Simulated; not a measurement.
**Run report: LaEu$_{5}$Zn$_{12}$, single-point calculation (part 1 of 2)**

The run: single-point calculation of LaEu$_{5}$Zn$_{12}$ (18 atoms in the cell). Method and program: DFT PBEsol, scalar-relativistic, plane waves, PAW, spin-polarised.

The structure derives from a Materials Project entry. It belongs to a series of runs on one base structure; here: search for the state of the open shells. Figures and captions count atoms from 1; the log counts them from 0 in places.

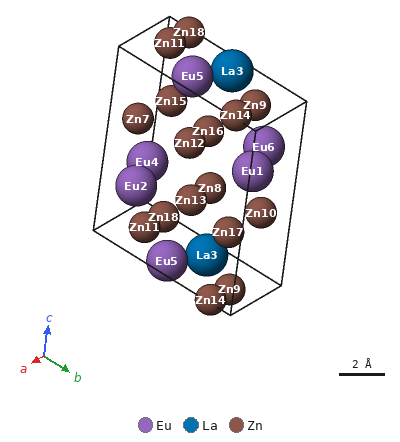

*The input geometry (spheres-only view of the cell of the calculation, seen slightly off an axis; atoms are numbered from 1 in the order of the input). An atom can appear more than once, as a periodic image.*

Key numbers:

```csv
quantity,value
outcome,converged
electrons treated,240
free energy,−88864.0041 eV
Fermi energy,11.187 eV
gap on the k-point mesh,none (metallic)
net moment of the cell,34.00 μB
integrated absolute moment,34.65 μB
largest force (length of the vector),0.646 eV/Å
hardware,"8 threads of Arm Neoverse V2, 24 GiB of memory available, shared host"
wall time,5.1 s (CPU time 32 s)
peak memory,0.8 GiB
```

The k-point mesh is coarse (a preliminary or cheap run), so energies and forces are approximate. The electronic state found may not be the lowest one. Warnings of the run: the state was not tested for a lower one.

Input file:
```yaml
crystal:
  lattice:
    - [0.0, 7.3520661255, 0.0]
    - [0.0, 0.0, -7.3833770595]
    - [-6.8456303708, -3.6760330628, 3.6916885298]
  atoms:
    - { symbol: Eu, position: [0.5842698365, 0.8864962743, 0.6631356645], spin: 6.0 }
    - { symbol: Eu, position: [0.9178225815, 0.2211511336, 0.3321217346], spin: 6.0 }
    - { symbol: La, position: [0.2485924336, 0.549037611, 0.9986624485] }
    - { symbol: Eu, position: [0.4210565584, 0.1177765255, 0.3335258089], spin: 6.0 }
    - { symbol: Eu, position: [0.7472728722, 0.4447267621, 0.0003653525], spin: 6.0 }
    - { symbol: Eu, position: [0.0750871386, 0.7790373935, 0.6649135534], spin: 6.0 }
    - { symbol: Zn, position: [0.8930793771, 0.1631614218, 0.665515812] }
    - { symbol: Zn, position: [0.2270354939, 0.5039555823, 0.3382037184] }
    - { symbol: Zn, position: [0.5637417621, 0.834009873, -0.0057554964] }
    - { symbol: Zn, position: [0.099246363, 0.8280807, 0.3333466098] }
    - { symbol: Zn, position: [0.438031285, 0.1648755989, 1.0030887415] }
    - { symbol: Zn, position: [0.7738535361, 0.4955187986, 0.6675248054] }
    - { symbol: Zn, position: [0.6007805726, 0.5045223506, 0.3330558346] }
    - { symbol: Zn, position: [0.9370672742, 0.8326188264, -0.0018788511] }
    - { symbol: Zn, position: [0.2698184267, 0.17522255, 0.6659022908] }
    - { symbol: Zn, position: [0.3959184534, 0.4911728589, 0.6673703152] }
    - { symbol: Zn, position: [0.7223473481, 0.8227013645, 0.3248327459] }
    - { symbol: Zn, position: [0.0640186576, 0.1654093801, 0.9999691119] }
basis:
  ecutwfc: 420
kpoints:
  mp_grid: { grid: [1, 1, 1], shift: [0.0, 0.0, 0.0] }
hamiltonian:
  xc: pbesol
scf:
  occupations: { method: gaussian, width: 0.05 }
output:
  forces: true
  stress: true
  eigenvalues: true
  populations: true
magnetization:
  spin_polarized: true
```

Command:
```bash
dft run input.yaml --threads 8 --pin off --max-ram 14336MiB --backend cpu --events-out ev --progress --plain --runs-dir out
```

The program's output:
```
Warning: where an SCF of this run starts from atoms to list the orders of its open shells, Eu (sites 0, 1, 3, 4, 5, from 0) starts with 6.32 μB on its 4f shell, in the place of the 6.00 μB that the deck gives it: an open f shell starts with all that it can hold by Hund's first rule. To start from spheres of the given moment, type scf.initial_density.shell_occupations: []
Eu: projections on atomic orbitals take those of the free atom [Kr 4d10] 4f7 5s2 5p6 5d0 6s2, of charge +0.00 (hamiltonian.pseudopotentials.projection_atoms); the dataset's partial waves leave at most 1.0e-3 of an orbital's norm unspanned inside its sphere
La: projections on atomic orbitals take those of the free atom [Kr 4d10] 4f0 5s2 5p6 5d1 6s2, of charge +0.00 (hamiltonian.pseudopotentials.projection_atoms); the dataset's partial waves leave at most 1.9e-5 of an orbital's norm unspanned inside its sphere
Engine: dft, aarch64-unknown-linux-gnu
Pseudopotentials: kind: paw
Pseudopotential: Eu, paw, valence charge 17, recommended cutoff 420 eV (normal), Eu.paw
Pseudopotential: La, paw, valence charge 11, recommended cutoff 420 eV (normal), La.paw
Pseudopotential: Zn, paw, valence charge 12, recommended cutoff 420 eV (normal), Zn.paw
Functional definition: PBEsol
  exchange = pbesol_x
  correlation = pbesol_c
Crystal: 18 atoms, lattice volume = 371.602 Å³
Basis set: ecut = 420 eV, 7295 PW (Γ), exchange–correlation on 100×100×120 points (8 copies of the dense FFT grid, shifted against one another)
Bands: 162, of which v1, the nominal top of the filled ones, is band 120 counted from 1 (119 counted from 0)
Symmetry: 1 space group operations
Space group: P1 (ITA 1), of the structure as read, at distance tolerance 7.2e-5 Å
Magnetic group: BNS 1.1 (UNI 1), of the structure as read, at distance tolerance 7.2e-5 Å
k-points: 1
Non-local potential: Eu, projectors of the file, l = 0: 3, l = 1: 2, l = 2: 2, l = 3: 3
Non-local potential: La, projectors of the file, l = 0: 3, l = 1: 2, l = 2: 2, l = 3: 3
Non-local potential: Zn, projectors of the file, l = 0: 2, l = 1: 2, l = 2: 3, l = 3: 1
PAW form: soft (Blöchl's): semilocal exchange-correlation on the pseudo side does not see the compensation charge
PAW frozen core: Eu, regenerated for the run's functional, and the local potential with it (the file was generated under x = pbe(κ = 0.804, μ = 0.2195149727645171), c = pbe(β = 0.06672455060314922))
PAW frozen core: La, regenerated for the run's functional, and the local potential with it (the file was generated under x = pbe(κ = 0.804, μ = 0.2195149727645171), c = pbe(β = 0.06672455060314922))
PAW frozen core: Zn, regenerated for the run's functional, and the local potential with it (the file was generated under x = pbe(κ = 0.804, μ = 0.2195149727645171), c = pbe(β = 0.06672455060314922))
PAW one-centre angular grid: Eu, 590 points (default); XC on 64 Gauss nodes
PAW one-centre angular grid: La, 590 points (default); XC on 64 Gauss nodes
PAW one-centre angular grid: Zn, 590 points (default); XC on 64 Gauss nodes
Initial density: superposition of atomic densities (chi_scale 0.1, normalization cell, long waves kept (reshape's long-wave potential 0.01 eV rms))
Starting moments: Σ|m| = 30 μB on 5 of 18 sites
Initial wavefunctions: pseudopotential atomic-orbital guess
Functional: x = pbesol(κ = 0.804, μ = 0.12345679012345678), c = pbesol(β = 0.046)
SCF iter   1: F=—  HF=-88867.306586 eV  |F-HF|=—  |Δ(HF+E_count)|=         —  Δρ=4.61e-2 (↑4.61e-2 ↓4.05e-2)  dr2=3.55e1  dr2_m=1.37e0  M=33.969 μB ∫|m|=34.151 μB  β_m=0.30  ethr=3.10e-3  ⟨swp⟩=6.0  Hψ=1220  notcnv=0
Mixer restart at iter 1: flushing history
preconditioner: auto → Kerker (q_TF=auto, 2.537 Å⁻¹)  [metal: Δε(μ)=0.053 eV  Ē_g=8.824 eV  σ=0.050 eV  W_gap=0.47  n_scr=104 (ndim 8)  ℏωp=29.1 eV  f_vac=0.000  D(μ)=46.02/eV (n_scr^D=670)]
spin=Collinear: Kerker preconditioning applied to the charge; magnetization (m = ρ↑ − ρ↓) channel mixes plain (no charge-response kernel on spin).
SCF iter   2: F=—  HF=-88863.753447 eV  |F-HF|=—  |Δ(HF+E_count)|=    3.55e0  Δρ=2.14e-2 (↑2.14e-2 ↓1.70e-2)  dr2=6.87e0  dr2_m=6.24e-1  M=34.000 μB ∫|m|=34.216 μB  β_m=0.37  ethr=3.10e-3  ⟨swp⟩=2.5  Hψ=639  notcnv=0  defer=42
preconditioner: auto → Resta (q_TF=auto, 2.537 Å⁻¹)  ε∞=10.2  [insulator: Δε(μ)=0.071 eV  Ē_g=9.581 eV  σ=0.050 eV  W_gap=0.50  n_scr=104 (ndim 8)  ℏωp=29.1 eV  f_vac=0.000  D(μ)=34.48/eV (n_scr^D=428)  ε∞_Penn≈10.2]
spin=Collinear: Resta preconditioning applied to the charge; magnetization (m = ρ↑ − ρ↓) channel mixes plain (no charge-response kernel on spin).
SCF iter   3: F=—  HF=-88863.406081 eV  |F-HF|=—  |Δ(HF+E_count)|=   3.47e-1  Δρ=1.30e-2 (↑1.30e-2 ↓9.68e-3)  dr2=2.16e0  dr2_m=2.05e-1  M=34.000 μB ∫|m|=34.306 μB  β_m=0.49  ethr=2.86e-3  ⟨swp⟩=2.5  Hψ=425  notcnv=0  defer=44
SCF iter   4: F=—  HF=-88863.602016 eV  |F-HF|=—  |Δ(HF+E_count)|=   1.96e-1  Δρ=6.21e-3 (↑6.21e-3 ↓2.84e-3)  dr2=1.70e-1  dr2_m=2.48e-2  M=34.000 μB ∫|m|=34.472 μB  β_m=0.75  ethr=9.02e-4  ⟨swp⟩=4.0  Hψ=617  notcnv=0  defer=44
SCF iter   5: F=—  HF=-88863.873314 eV  |F-HF|=—  |Δ(HF+E_count)|=   2.71e-1  Δρ=3.22e-3 (↑3.22e-3 ↓1.40e-3)  dr2=5.99e-2  dr2_m=5.88e-3  M=34.000 μB ∫|m|=34.522 μB  β_m=0.87  ethr=7.10e-5  ⟨swp⟩=4.0  Hψ=681  notcnv=0  defer=42
SCF iter   6: F=—  HF=-88863.996526 eV  |F-HF|=—  |Δ(HF+E_count)|=   1.23e-1  Δρ=1.76e-3 (↑1.76e-3 ↓5.75e-4)  dr2=1.71e-2  dr2_m=2.14e-3  M=34.000 μB ∫|m|=34.610 μB  β_m=0.87  ethr=2.49e-5  ⟨swp⟩=3.5  Hψ=662  notcnv=0  defer=42
SCF iter   7: F=—  HF=-88864.005084 eV  |F-HF|=—  |Δ(HF+E_count)|=   8.56e-3  Δρ=8.67e-4 (↑8.67e-4 ↓5.68e-4)  dr2=4.68e-3  dr2_m=3.70e-4  M=34.000 μB ∫|m|=34.622 μB  β_m=0.80  ethr=7.13e-6  ⟨swp⟩=5.0  Hψ=855  notcnv=0  defer=43
SCF iter   8: F=—  HF=-88864.003593 eV  |F-HF|=—  |Δ(HF+E_count)|=   1.49e-3  Δρ=3.35e-4 (↑3.35e-4 ↓3.01e-4)  dr2=9.36e-4  dr2_m=2.13e-5  M=34.000 μB ∫|m|=34.630 μB  β_m=0.73  ethr=1.95e-6  ⟨swp⟩=2.5  Hψ=597  notcnv=0  defer=45
SCF iter   9: F=—  HF=-88864.003261 eV  |F-HF|=—  |Δ(HF+E_count)|=   3.32e-4  Δρ=1.74e-4 (↑1.74e-4 ↓1.13e-4)  dr2=2.33e-4  dr2_m=1.59e-5  M=34.000 μB ∫|m|=34.633 μB  β_m=0.63  ethr=3.90e-7  ⟨swp⟩=2.0  Hψ=549  notcnv=0  defer=45
SCF iter  10: F=—  HF=-88864.003223 eV  |F-HF|=—  |Δ(HF+E_count)|=   3.80e-5  Δρ=6.74e-5 (↑6.74e-5 ↓5.96e-5)  dr2=4.71e-5  dr2_m=6.88e-7  M=34.000 μB ∫|m|=34.634 μB  β_m=0.64  ethr=9.71e-8  ⟨swp⟩=2.0  Hψ=597  notcnv=0  defer=45
SCF iter  11: F=—  HF=-88864.004141 eV  |F-HF|=—  |Δ(HF+E_count)|=   9.18e-4  Δρ=3.07e-5 (↑3.07e-5 ↓1.99e-5)  dr2=8.21e-6  dr2_m=4.22e-7  M=34.000 μB ∫|m|=34.634 μB  β_m=0.80  ethr=1.96e-8  ⟨swp⟩=2.0  Hψ=536  notcnv=0  defer=45
SCF iter  12: F=—  HF=-88864.004143 eV  |F-HF|=—  |Δ(HF+E_count)|=   2.28e-6  Δρ=7.55e-6 (↑7.55e-6 ↓6.50e-6)  dr2=8.33e-7  dr2_m=2.47e-8  M=34.000 μB ∫|m|=34.634 μB  β_m=0.84  ethr=3.42e-9  ⟨swp⟩=2.0  Hψ=562  notcnv=0  defer=45
SCF iter  13: F=—  HF=-88864.004143 eV  |F-HF|=—  |Δ(HF+E_count)|=   1.51e-7  Δρ=3.90e-6 (↑3.90e-6 ↓2.62e-6)  dr2=1.21e-7  dr2_m=8.83e-9  M=34.000 μB ∫|m|=34.635 μB  β_m=0.85  ethr=3.47e-10  ⟨swp⟩=2.0  Hψ=551  notcnv=0  defer=45
SCF iter  14: F=—  HF=-88864.004144 eV  |F-HF|=—  |Δ(HF+E_count)|=   2.29e-8  Δρ=2.99e-6 (↑2.99e-6 ↓2.33e-6)  dr2=6.09e-8  dr2_m=3.33e-9  M=34.000 μB ∫|m|=34.635 μB  β_m=0.71  ethr=5.06e-11  ⟨swp⟩=2.0  Hψ=565  notcnv=0  defer=45
SCF iter  15: F=—  HF=-88864.004143 eV  |F-HF|=—  |Δ(HF+E_count)|=   2.44e-8  Δρ=1.07e-6 (↑1.07e-6 ↓6.77e-7)  dr2=8.49e-9  dr2_m=8.17e-10  M=34.000 μB ∫|m|=34.635 μB  β_m=0.76  ethr=2.54e-11  ⟨swp⟩=2.5  Hψ=502  notcnv=0  defer=45
SCF iter  16: F=-88864.004143 eV  HF=-88864.004143 eV  |F-HF|=2.29e-8  |Δ(HF+E_count)|=  1.02e-10  Δρ=2.16e-6 (↑2.16e-6 ↓4.01e-7)  dr2=2.20e-8  dr2_m=3.86e-9  M=34.000 μB ∫|m|=34.635 μB  ethr=3.54e-12  ⟨swp⟩=10.0  Hψ=1506  notcnv=0
SCF 1 converged in 16 iterations: F = -88864.004143 eV  dr2 = 2.20e-8
  greatest PAW one-centre occupation: 1.001 electrons in one spin orbital (limit 2), on the Eu atom at site 4 (counted from 0), in its partial waves of l = 0
```

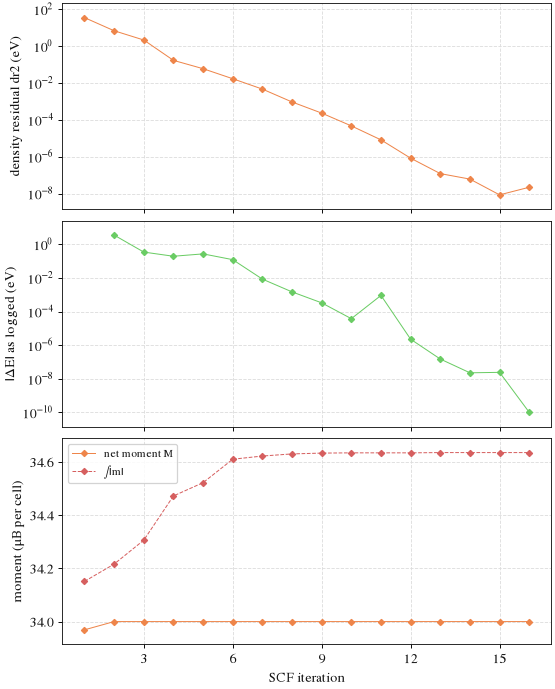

*Convergence of the self-consistent field: density residual dr2, size of the energy change and magnetic moment against the SCF iteration.*

The residual comes down, with one marked jump up, by a factor of about 2.5, at step 16. The net moment stays at 34.0 μB per cell.

```
SCF converged after 16 iterations
Magnetization: 34.0000 μB (137.0000 up, 103.0000 down)
Absolute magnetization: 34.6464 μB (∫|ρ↑−ρ↓|, with the PAW one-centre terms)
Spin contamination: 0.1576 ħ² per cell (⟨S²⟩ above its minimum at these occupations)
```
